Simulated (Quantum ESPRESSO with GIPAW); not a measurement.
# ¹⁹F MAS NMR of BaLiF₃ from first principles

BaLiF₃ in the cubic space group Pm3̄m. GIPAW with PBEsol, as programmed for Quantum ESPRESSO, gave the shielding tensors, after atoms and cell had been relaxed. A straight line, fitted to 13 measured shifts of other solids with a scatter of 7.2 ppm, turns shielding into shift; the zero is CFCl₃. The spectrum is drawn from the tensors for spinning at 60 kHz in 11.7 T, with lines 2.0 ppm wide; couplings between nuclei are left out.

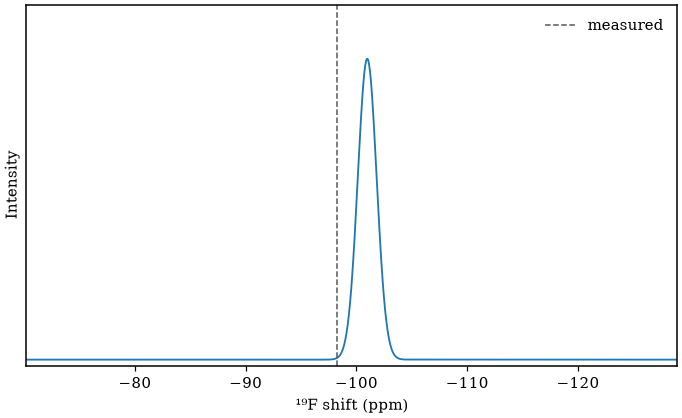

All F atoms are equivalent, each with two Li and four Ba at 1.98 to 2.80 Å.

Spinning sidebands, none over 3 % of the strongest line, lie outside the window. Measured shift (dashed): −98.2 ppm, in “NMR parameters in alkali, alkaline earth and rare earth fluorides from first principle calculations” (2011, arXiv:1105.1645), which quotes earlier work. The calculation misses it by 2.8 ppm.

Measured cost of this study's runs, whether or not they are used above (PBEsol, BaLiF3, 5 atoms, k-mesh 4×4×4, cutoff 55 Ry), all on 2 MPI ranks of Arm Neoverse V2, shared host:

| program | run | wall time |
| --- | --- | --- |
| Quantum ESPRESSO's pw.x | SCF | 11 s |
| Quantum ESPRESSO's gipaw.x | NMR shieldings | 42 s |

Each time is that of one step. Some steps read the files of earlier runs, which need not all be listed here.

[This study's Quantum ESPRESSO runs used a patched development version (8.0dev).]
